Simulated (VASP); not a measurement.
# MgTe: band edges, masses and strain, part 5 of 7

Wanted: where the band edges of MgTe lie, how heavy the carriers are and how strain moves the gap. The start is a computed cell from the Materials Project.

VASP 6.6.1, plane waves and PAW; the level of theory is named at each step.

So far, least gap on mesh and path (eV): step 3 (bands on a dense mesh, LDA) 0.338; step 5 (bands with spin-orbit coupling, LDA, spin-orbit coupling) 0.0533.

### Step 7. Dielectric tensor, Born charges and zone-centre modes (continued)

Level of this step: LDA; plane waves and PAW (Mg, Te) (VASP).

Lines of the infrared spectrum (strongest = 100):

```tsv
position (cm⁻¹)	lines merged	squared mode dipole, relative
135	3	100
```

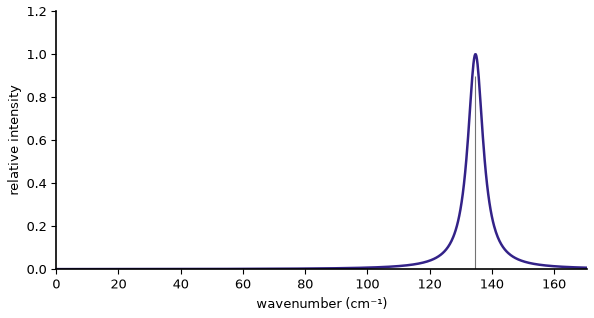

The infrared spectrum, broadened with Lorentzians of width 6 cm⁻¹; bars mark the lines.

Transverse limit, no LO-TO splitting. The modes at Γ (shares of kinetic energy by element, %):

```tsv
mode	frequency (cm⁻¹)	symmetry	IR	Mg %	Te %
1	0.0	acoustic	4.2e-8	16	84
2	0.0	acoustic	4.2e-8	16	84
3	0.0	acoustic	4.2e-8	16	84
4	134.8	T1u	0.37	84	16
5	134.8	T1u	0.37	84	16
6	134.8	T1u	0.37	84	16
```

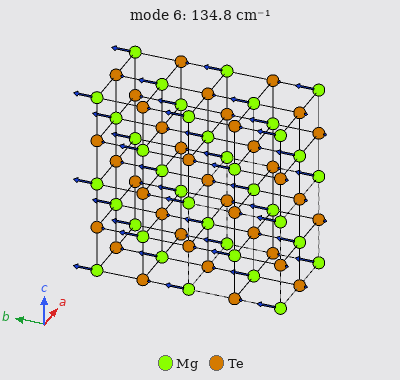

Displacement patterns of mode 6 at Γ; arrows are exaggerated. 1×2×2 conventional cells are drawn. Some periodic images of atoms are drawn too.

### Step 8. Bands on the mesh of the strain series

The unstrained gap is taken on the mesh of the strained cells, so that mesh errors cancel.

INCAR reads:

```
SYSTEM = MgTe
PREC = Accurate
ENCUT = 400
EDIFF = 1E-06
NELM = 100
ISMEAR = 0
SIGMA = 0.02
LREAL = .FALSE.
ALGO = Normal
GGA = CA
NBANDS = 16
LORBIT = 11
LWAVE = .FALSE.
LCHARG = .FALSE.
KPAR = 4
ISIF = 2
```

POSCAR reads:

```
MgTe
1.0
    0.0000000000      2.9723950000      2.9723950000
    2.9723950000      0.0000000000      2.9723950000
    2.9723950000      2.9723950000      0.0000000000
Mg Te
1 1
Direct
    0.0000000000      0.0000000000      0.0000000000
    0.5000000000      0.5000000000      0.5000000000
```

KPOINTS reads:

```
Automatic mesh
0
Gamma
8 8 8
0 0 0
```

KPOINTS_OPT reads:

```
Line mode
16
Line-mode
Reciprocal
  0.00000000   0.00000000   0.00000000 GAMMA
  0.50000000   0.00000000   0.50000000 X

  0.50000000   0.00000000   0.50000000 X
  0.50000000   0.25000000   0.75000000 W

  0.50000000   0.25000000   0.75000000 W
  0.37500000   0.37500000   0.75000000 K

  0.37500000   0.37500000   0.75000000 K
  0.00000000   0.00000000   0.00000000 GAMMA

  0.00000000   0.00000000   0.00000000 GAMMA
  0.50000000   0.50000000   0.50000000 L

  0.50000000   0.50000000   0.50000000 L
  0.62500000   0.25000000   0.62500000 U

  0.62500000   0.25000000   0.62500000 U
  0.50000000   0.25000000   0.75000000 W

  0.50000000   0.25000000   0.75000000 W
  0.50000000   0.50000000   0.50000000 L

  0.50000000   0.50000000   0.50000000 L
  0.37500000   0.37500000   0.75000000 K

  0.62500000   0.25000000   0.62500000 U
  0.50000000   0.00000000   0.50000000 X
```

PAW data sets: Mg and Te (LDA family, release 64).

On the command line:

```bash
$ mpirun -np 4 vasp_std
```

The program printed:

```text
[... set-up lines as in an earlier step ...]
 entering main loop
       N       E                     dE             d eps       ncg     rms          rms(c)
DAV:   1     0.157028887032E+02    0.15703E+02   -0.25066E+03   968   0.306E+02
DAV:   2    -0.650606385340E+01   -0.22209E+02   -0.21192E+02  1232   0.638E+01
DAV:   3    -0.754183790073E+01   -0.10358E+01   -0.10346E+01  1184   0.131E+01
DAV:   4    -0.755262287168E+01   -0.10785E-01   -0.10784E-01  1232   0.159E+00
DAV:   5    -0.755279953303E+01   -0.17666E-03   -0.17666E-03  1224   0.186E-01    0.330E+00
DAV:   6    -0.735737738530E+01    0.19542E+00   -0.22809E-01  1104   0.126E+00    0.216E+00
DAV:   7    -0.731160821911E+01    0.45769E-01   -0.14519E-01  1152   0.104E+00    0.817E-01
DAV:   8    -0.730932734028E+01    0.22809E-02   -0.90700E-03  1000   0.352E-01    0.199E-01
DAV:   9    -0.730932577810E+01    0.15622E-05   -0.68683E-04  1176   0.910E-02    0.614E-02
DAV:  10    -0.730928853178E+01    0.37246E-04   -0.11847E-04  1136   0.335E-02    0.123E-02
DAV:  11    -0.730928897177E+01   -0.43999E-06   -0.10400E-05  1208   0.115E-02    0.162E-02
DAV:  12    -0.730928880612E+01    0.16565E-06   -0.18611E-07   704   0.189E-03
   1 F= -.73092888E+01 E0= -.73092888E+01  d E =-.116503E-14
 Start KPOINTS_OPT (optional k-point list driver)
k-point batch [1-29\160]
       N       E                     dE             ncg
DAV:   1     0.708728558045E+03   -0.46849E+04      968
DAV:   2     0.900153939648E+02   -0.61871E+03     1240
DAV:   3     0.637990990210E+02   -0.26216E+02     1216
DAV:   4     0.635246209044E+02   -0.27448E+00     1184
DAV:   5     0.635194756361E+02   -0.51453E-02     1200
DAV:   6     0.635193443352E+02   -0.13130E-03     1296
DAV:   7     0.635193413013E+02   -0.30339E-05     1120
DAV:   8     0.635193412141E+02   -0.87175E-07      984
[...]
k-point batch [146-160\160]
       N       E                     dE             ncg
DAV:   1     0.364606875712E+04   -0.32529E+04      488
DAV:   2     0.332460381864E+04   -0.32146E+03      624
DAV:   3     0.331232512607E+04   -0.12279E+02      688
DAV:   4     0.331218423039E+04   -0.14090E+00      560
DAV:   5     0.331218115520E+04   -0.30752E-02      688
DAV:   6     0.331218107311E+04   -0.82087E-04      544
DAV:   7     0.331218107062E+04   -0.24922E-05      704
DAV:   8     0.331218107056E+04   -0.62406E-07      464
```

Elapsed: 18 s, on 4 MPI ranks of Intel Xeon Platinum 8259CL at 2.50GHz (Skylake/Cascade Lake), shared host; peak memory 0.59 GiB.

From OUTCAR (step 8):

```text
   k-points           NKPTS =     29   k-points in BZ     NKDIM =     29   number of bands    NBANDS=     16

   NELECT =       8.0000    total number of electrons

 E-fermi :   4.5145

 k-point     1 :       0.0000    0.0000    0.0000
  band No.  band energies     occupation
      1      -7.0411      2.00000
      2       4.4150      2.00000
      3       4.4150      2.00000
      4       4.4150      2.00000
      5       6.4475      0.00000
      6      10.4080      0.00000
      7      10.4080      0.00000
      8      10.4080      0.00000
      9      12.6250      0.00000
    ...

  Total       -0.8316322     -0.8316322     -0.8316322      0.0000000      0.0000000     -0.0000000
  in kB      -25.3683564    -25.3683564    -25.3683564      0.0000000      0.0000000     -0.0000000
  external PRESSURE =     -25.3683564 kB  Pullay stress =       0.0000000 kB

  FREE ENERGIE OF THE ION-ELECTRON SYSTEM (eV)
  ---------------------------------------------------
  free  energy   TOTEN  =        -7.3092888061 eV

  energy  without entropy=       -7.3092888061  energy(sigma->0) =       -7.30928881

[... 9 parts as in an earlier step ...]

[... 8 further parts left out ...]
```

This step gave:

| Item | Value |
| --- | --- |
| SCF cycles | 12 |
| bands | 16 |
| irreducible k-points | 29 |
| free energy (TOTEN) | -7.309 eV |
| Fermi energy | 4.514 eV |
| pressure | -2.537 GPa |
| least gap on mesh and path | 0.3368 eV |
| least direct gap on mesh and path | 2.032 eV |
| valence top at k | 0.075, 0.075, 0.15 |

Electronic bands along the path, in eV, zero at the valence-band top; v1 is the highest filled band, c1 the lowest empty one:

```tsv
point	v3	v2	v1	c1	c2	c3	c4
Γ	-0.01	-0.01	-0.01	2.03	5.99	5.99	5.99
X	-4.10	-1.82	-1.82	0.34	3.07	9.91	9.91
W	-3.24	-3.24	-2.77	3.17	5.19	6.37	6.37
K	-3.65	-3.41	-1.45	1.65	5.18	7.03	8.34
Γ	-0.01	-0.01	-0.01	2.03	5.99	5.99	5.99
L	-4.87	-0.51	-0.51	3.11	4.39	4.39	5.94
U	-3.65	-3.41	-1.45	1.65	5.18	7.03	8.34
W	-3.24	-3.24	-2.77	3.17	5.19	6.37	6.37
L	-4.87	-0.51	-0.51	3.11	4.39	4.39	5.94
K	-3.65	-3.41	-1.45	1.65	5.18	7.03	8.34
jump to U	-3.65	-3.41	-1.45	1.65	5.18	7.03	8.34
X	-4.10	-1.82	-1.82	0.34	3.07	9.91	9.91
```

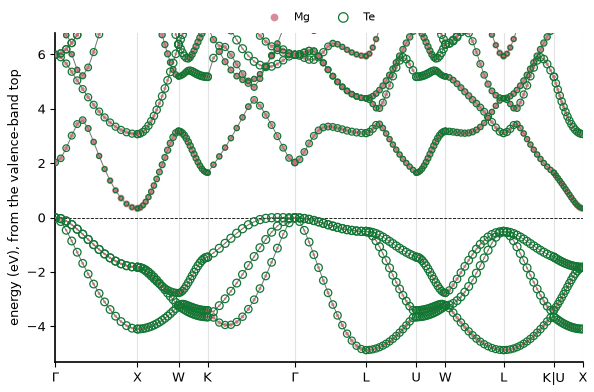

Electronic bands along the path; dots are coloured as in the legend, and their area grows with the weight.

The path shows an indirect gap of 0.34 eV (valence top between K and Γ, conduction bottom at X). The least direct gap is 2.03 eV.

### Step 9. Strained cell, atoms relaxed, strain hydrostatic -0.5 %

Strain can move atoms inside the cell where symmetry leaves them free, so a relaxation comes before the gap is read.

Edit INCAR of step 8 so:

```diff
@@ -10,3 +10,3 @@
 GGA = CA
-NBANDS = 16
+NBANDS = 10
 LORBIT = 11
@@ -15,2 +15,5 @@
 KPAR = 4
+IBRION = 2
+NSW = 30
 ISIF = 2
+EDIFFG = -0.003
```

POSCAR reads:

```
MgTe
1.0
    0.0000000000      2.9575330250      2.9575330250
    2.9575330250      0.0000000000      2.9575330250
    2.9575330250      2.9575330250      0.0000000000
Mg Te
1 1
Direct
    0.0000000000      0.0000000000      0.0000000000
    0.5000000000      0.5000000000      0.5000000000
```

KPOINTS is that of step 8.

On the command line:

```bash
$ mpirun -np 4 vasp_std
```

The program printed:

```text
[... set-up lines as in an earlier step ...]
 entering main loop
       N       E                     dE             d eps       ncg     rms          rms(c)
DAV:   1     0.157147537480E+02    0.15715E+02   -0.27891E+03   596   0.495E+02
DAV:   2    -0.653797318888E+01   -0.22253E+02   -0.20747E+02   734   0.785E+01
DAV:   3    -0.754781043891E+01   -0.10098E+01   -0.10080E+01   708   0.180E+01
DAV:   4    -0.755754997801E+01   -0.97395E-02   -0.97390E-02   714   0.219E+00
DAV:   5    -0.755770369283E+01   -0.15371E-03   -0.15371E-03   710   0.249E-01    0.335E+00
DAV:   6    -0.736720874794E+01    0.19049E+00   -0.28624E-01   614   0.199E+00    0.220E+00
DAV:   7    -0.732240500822E+01    0.44804E-01   -0.18274E-01   654   0.163E+00    0.820E-01
DAV:   8    -0.732017302370E+01    0.22320E-02   -0.80944E-03   640   0.484E-01    0.235E-01
DAV:   9    -0.732010731907E+01    0.65705E-04   -0.40349E-04   704   0.118E-01    0.661E-02
DAV:  10    -0.732010239598E+01    0.49231E-05   -0.22624E-05   654   0.244E-02    0.312E-02
DAV:  11    -0.732010142418E+01    0.97180E-06   -0.60962E-06   662   0.111E-02
   1 F= -.73201014E+01 E0= -.73201014E+01  d E =-.732010E+01
 curvature:   0.00 expect dE= 0.000E+00 dE for cont linesearch  0.000E+00
 trial: gam= 0.00000 g(F)=  0.288E-61 g(S)=  0.000E+00 ort = 0.000E+00 (trialstep = 0.100E+01)
 search vector abs. value=  0.100E-09
 reached required accuracy - stopping structural energy minimisation
```

It took 3.6 s on 4 MPI ranks; peak memory 0.53 GiB.

From OUTCAR (step 9):

```text
   ENCUT  =  400.0 eV  29.40 Ry    5.42 a.u.   6.82  6.82  6.82*2*pi/ulx,y,z

   NELECT =       8.0000    total number of electrons

 E-fermi :   4.7189

 k-point     1 :       0.0000    0.0000    0.0000
  band No.  band energies     occupation
      1      -6.9756      2.00000
      2       4.5654      2.00000
      3       4.5654      2.00000
      4       4.5654      2.00000
      5       6.6944      0.00000
      6      10.5460      0.00000
      7      10.5460      0.00000
      8      10.5460      0.00000
      9      12.7947      0.00000
    ...

  Total       -0.6039674     -0.6039674     -0.6039674     -0.0000000     -0.0000000      0.0000000
  in kB      -18.7027423    -18.7027423    -18.7027423     -0.0000000     -0.0000000      0.0000000
  external PRESSURE =     -18.7027423 kB  Pullay stress =       0.0000000 kB

 POSITION                                       TOTAL-FORCE (eV/Angst)
 -----------------------------------------------------------------------------------
      0.00000      0.00000      0.00000        -0.000000      0.000000      0.000000
      2.95753      2.95753      2.95753         0.000000     -0.000000     -0.000000
 -----------------------------------------------------------------------------------
    total drift:                                0.000000      0.000000      0.000000

  FREE ENERGIE OF THE ION-ELECTRON SYSTEM (eV)
  ---------------------------------------------------
  free  energy   TOTEN  =        -7.3201014242 eV

  energy  without entropy=       -7.3201014242  energy(sigma->0) =       -7.32010142

[... 5 parts as in an earlier step ...]

[... 12 further parts left out ...]
```

CONTCAR:

```
MgTe
   1.00000000000000
     0.0000000000000000    2.9575330250000000    2.9575330250000000
     2.9575330250000000    0.0000000000000000    2.9575330250000000
     2.9575330250000000    2.9575330250000000    0.0000000000000000
  Mg              Te
     1     1
Direct
     0.0000000000000000    0.0000000000000000    0.0000000000000000
     0.5000000000000000    0.5000000000000000    0.5000000000000000
```

The forces vanish from the start, and no atom moves.

This step gave:

* SCF cycles: 11
* bands: 10
* free energy (TOTEN): -7.320 eV
* Fermi energy: 4.719 eV
* pressure: -1.870 GPa
* valence top at k: 0, 0, 0
* gap on the k-mesh: 0.3524 eV
* least direct gap on the k-mesh: 2.129 eV

### Step 10. Bands of the strained cell, strain hydrostatic -0.5 %

The gap is read at the strained, relaxed geometry.

Edit INCAR of step 9 so:

```diff
@@ -10,3 +10,3 @@
 GGA = CA
-NBANDS = 10
+NBANDS = 16
 LORBIT = 11
@@ -15,5 +15,2 @@
 KPAR = 4
-IBRION = 2
-NSW = 30
 ISIF = 2
-EDIFFG = -0.003
```

POSCAR is that of step 9.

KPOINTS is that of step 9.

KPOINTS_OPT is that of step 8.

On the command line:

```bash
$ mpirun -np 4 vasp_std
```

The program printed:

```text
[... set-up lines as in an earlier step ...]
 entering main loop
       N       E                     dE             d eps       ncg     rms          rms(c)
DAV:   1     0.163226736043E+02    0.16323E+02   -0.25616E+03   928   0.312E+02
DAV:   2    -0.656635049051E+01   -0.22889E+02   -0.21934E+02  1272   0.610E+01
DAV:   3    -0.754759347526E+01   -0.98124E+00   -0.98012E+00  1160   0.129E+01
DAV:   4    -0.755752545893E+01   -0.99320E-02   -0.99313E-02  1200   0.154E+00
DAV:   5    -0.755770359166E+01   -0.17813E-03   -0.17813E-03  1184   0.193E-01    0.335E+00
DAV:   6    -0.736718551761E+01    0.19052E+00   -0.21896E-01  1096   0.125E+00    0.220E+00
DAV:   7    -0.732230621622E+01    0.44879E-01   -0.14248E-01  1144   0.104E+00    0.818E-01
DAV:   8    -0.732013660549E+01    0.21696E-02   -0.88500E-03   984   0.350E-01    0.202E-01
DAV:   9    -0.732013599619E+01    0.60930E-06   -0.64038E-04  1192   0.895E-02    0.607E-02
DAV:  10    -0.732010127840E+01    0.34718E-04   -0.10765E-04  1144   0.323E-02    0.138E-02
DAV:  11    -0.732010159510E+01   -0.31670E-06   -0.10310E-05  1232   0.112E-02    0.170E-02
DAV:  12    -0.732010141430E+01    0.18079E-06   -0.20820E-07   704   0.195E-03
   1 F= -.73201014E+01 E0= -.73201014E+01  d E =-.115615E-13
 Start KPOINTS_OPT (optional k-point list driver)
k-point batch [1-29\160]
       N       E                     dE             ncg
DAV:   1     0.742897424145E+03   -0.46214E+04      928
DAV:   2     0.115560360211E+03   -0.62734E+03     1248
DAV:   3     0.886556326616E+02   -0.26905E+02     1200
DAV:   4     0.883785287284E+02   -0.27710E+00     1168
DAV:   5     0.883733621744E+02   -0.51666E-02     1248
DAV:   6     0.883732373371E+02   -0.12484E-03     1216
DAV:   7     0.883732338591E+02   -0.34780E-05     1152
DAV:   8     0.883732337538E+02   -0.10535E-06      976
[...]
k-point batch [146-160\160]
       N       E                     dE             ncg
DAV:   1     0.367445542722E+04   -0.33927E+04      488
DAV:   2     0.335655754200E+04   -0.31790E+03      608
DAV:   3     0.334459949594E+04   -0.11958E+02      688
DAV:   4     0.334445079194E+04   -0.14870E+00      544
DAV:   5     0.334444752407E+04   -0.32679E-02      680
DAV:   6     0.334444742964E+04   -0.94437E-04      584
DAV:   7     0.334444742654E+04   -0.31027E-05      704
DAV:   8     0.334444742645E+04   -0.83061E-07      432
```

Elapsed: 17 s, on 4 MPI ranks; peak memory 0.61 GiB.

OUTCAR, selected parts (step 10):

```text
   NELECT =       8.0000    total number of electrons

 E-fermi :   4.6602

 k-point     3 :       0.2500    0.0000    0.0000
  band No.  band energies     occupation
      1      -6.4838      2.00000
      2       1.5469      2.00000
      3       4.2758      2.00000
      4       4.2758      2.00000
      5       7.9566      0.00000
      6       9.8979      0.00000
      7       9.8979      0.00000
      8      11.0261      0.00000
      9      11.9887      0.00000
    ...

  Total       -0.6041363     -0.6041363     -0.6041363     -0.0000000      0.0000000      0.0000000
  in kB      -18.7079721    -18.7079721    -18.7079721     -0.0000000      0.0000000      0.0000000
  external PRESSURE =     -18.7079721 kB  Pullay stress =       0.0000000 kB

 POSITION                                       TOTAL-FORCE (eV/Angst)
 -----------------------------------------------------------------------------------
      0.00000      0.00000      0.00000        -0.000000     -0.000000     -0.000000
      2.95753      2.95753      2.95753         0.000000      0.000000      0.000000
 -----------------------------------------------------------------------------------
    total drift:                                0.000000      0.000000      0.000000

  FREE ENERGIE OF THE ION-ELECTRON SYSTEM (eV)
  ---------------------------------------------------
  free  energy   TOTEN  =        -7.3201014143 eV

  energy  without entropy=       -7.3201014143  energy(sigma->0) =       -7.32010141

[... 11 parts as in an earlier step ...]

[... 6 further parts left out ...]
```

This step gave:

- SCF cycles: 12
- bands: 16
- Fermi energy: 4.660 eV
- pressure: -1.871 GPa
- least gap on mesh and path: 0.3457 eV
- least direct gap on mesh and path: 2.129 eV
- valence top at k: 0.075, 0.075, 0.15

Electronic bands along the path, in eV, zero at the valence-band top; v1 is the highest filled band, c1 the lowest empty one:

```tsv
point	v3	v2	v1	c1	c2	c3	c4
Γ	-0.01	-0.01	-0.01	2.12	5.97	5.97	5.97
X	-4.18	-1.86	-1.86	0.35	3.02	10.02	10.02
W	-3.31	-3.31	-2.82	3.22	5.22	6.38	6.38
K	-3.73	-3.47	-1.49	1.66	5.18	7.08	8.43
Γ	-0.01	-0.01	-0.01	2.12	5.97	5.97	5.97
L	-4.95	-0.53	-0.53	3.12	4.39	4.39	6.00
U	-3.73	-3.47	-1.49	1.66	5.18	7.08	8.43
W	-3.31	-3.31	-2.82	3.22	5.22	6.38	6.38
L	-4.95	-0.53	-0.53	3.12	4.39	4.39	6.00
K	-3.73	-3.47	-1.49	1.66	5.18	7.08	8.43
jump to U	-3.73	-3.47	-1.49	1.66	5.18	7.08	8.43
X	-4.18	-1.86	-1.86	0.35	3.02	10.02	10.02
```

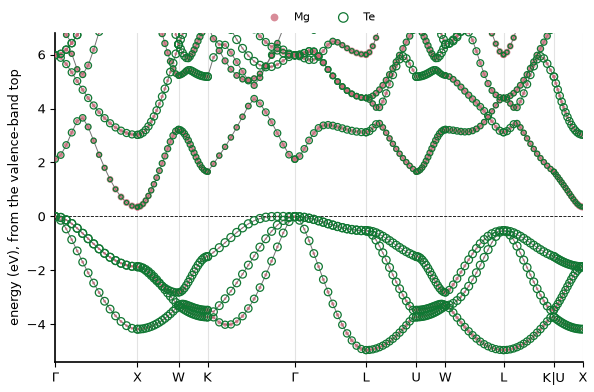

Electronic bands along the path; dots are coloured as in the legend, and their area grows with the weight.

For the least gap on mesh and path, step 8 gave 0.337 eV; this run, with strain hydrostatic -0.5 %, gives 0.346 eV.

### Step 11. Strained cell, atoms relaxed, strain hydrostatic 0.5 %

Edit INCAR of step 10 so:

```diff
@@ -10,3 +10,3 @@
 GGA = CA
-NBANDS = 16
+NBANDS = 10
 LORBIT = 11
@@ -15,2 +15,5 @@
 KPAR = 4
+IBRION = 2
+NSW = 30
 ISIF = 2
+EDIFFG = -0.003
```

POSCAR reads:

```
MgTe
1.0
    0.0000000000      2.9872569750      2.9872569750
    2.9872569750      0.0000000000      2.9872569750
    2.9872569750      2.9872569750      0.0000000000
Mg Te
1 1
Direct
    0.0000000000      0.0000000000      0.0000000000
    0.5000000000      0.5000000000      0.5000000000
```

KPOINTS is that of step 10.

On the command line:

```bash
$ mpirun -np 4 vasp_std
```

The program printed:

```text
[... set-up lines as in an earlier step ...]
 entering main loop
       N       E                     dE             d eps       ncg     rms          rms(c)
DAV:   1     0.155486051920E+02    0.15549E+02   -0.27560E+03   580   0.495E+02
DAV:   2    -0.647250320168E+01   -0.22021E+02   -0.21236E+02   758   0.744E+01
DAV:   3    -0.753298268335E+01   -0.10605E+01   -0.10591E+01   698   0.183E+01
DAV:   4    -0.754464339194E+01   -0.11661E-01   -0.11660E-01   712   0.240E+00
[...]
DAV:  10    -0.729519864785E+01    0.59677E-05   -0.28413E-05   650   0.265E-02    0.300E-02
DAV:  11    -0.729519759619E+01    0.10517E-05   -0.63748E-06   654   0.116E-02    0.151E-02
DAV:  12    -0.729519748323E+01    0.11296E-06   -0.24884E-07   358   0.283E-03
   1 F= -.72951975E+01 E0= -.72951975E+01  d E =-.729520E+01
[...]
reached required accuracy - stopping structural energy minimisation
```

Elapsed: 3.6 s, on 4 MPI ranks; peak memory 0.54 GiB; 11 s of CPU time.

OUTCAR, selected parts (step 11):

```text
  Total       -1.0523033     -1.0523033     -1.0523033     -0.0000000     -0.0000000     -0.0000000
  in kB      -31.6230515    -31.6230515    -31.6230515     -0.0000000     -0.0000000     -0.0000000
  external PRESSURE =     -31.6230515 kB  Pullay stress =       0.0000000 kB

 POSITION                                       TOTAL-FORCE (eV/Angst)
 -----------------------------------------------------------------------------------
      0.00000      0.00000      0.00000        -0.000000     -0.000000     -0.000000
      2.98726      2.98726      2.98726         0.000000      0.000000      0.000000
 -----------------------------------------------------------------------------------
    total drift:                                0.000000      0.000000      0.000000

  FREE ENERGIE OF THE ION-ELECTRON SYSTEM (eV)
  ---------------------------------------------------
  free  energy   TOTEN  =        -7.2951974832 eV

  energy  without entropy=       -7.2951974832  energy(sigma->0) =       -7.29519748

[... 2 parts as in an earlier step ...]

[... 2 further parts left out ...]
[key lines of the parts left out:]
E-fermi :   4.3501
```

The forces vanish from the start, and no atom moves.

[end of part 5 of 7]

[Lines on the potential files, build, host, timing and source positions are cut from VASP's logs without a mark.]

[Logs are printed without paths, hosts, clocks, repeated set-up lines and the standing remarks that a program may print on its own settings, such as how far it seeks lower states.]

[Hosts, paths, dates, database ids (printed as entryN), source tags and the programs' standing remarks are cut or masked in the printed files.]

[In band tables of VASP the shares of atoms and orbitals are scaled to a sum of 1 inside the atoms' spheres.]
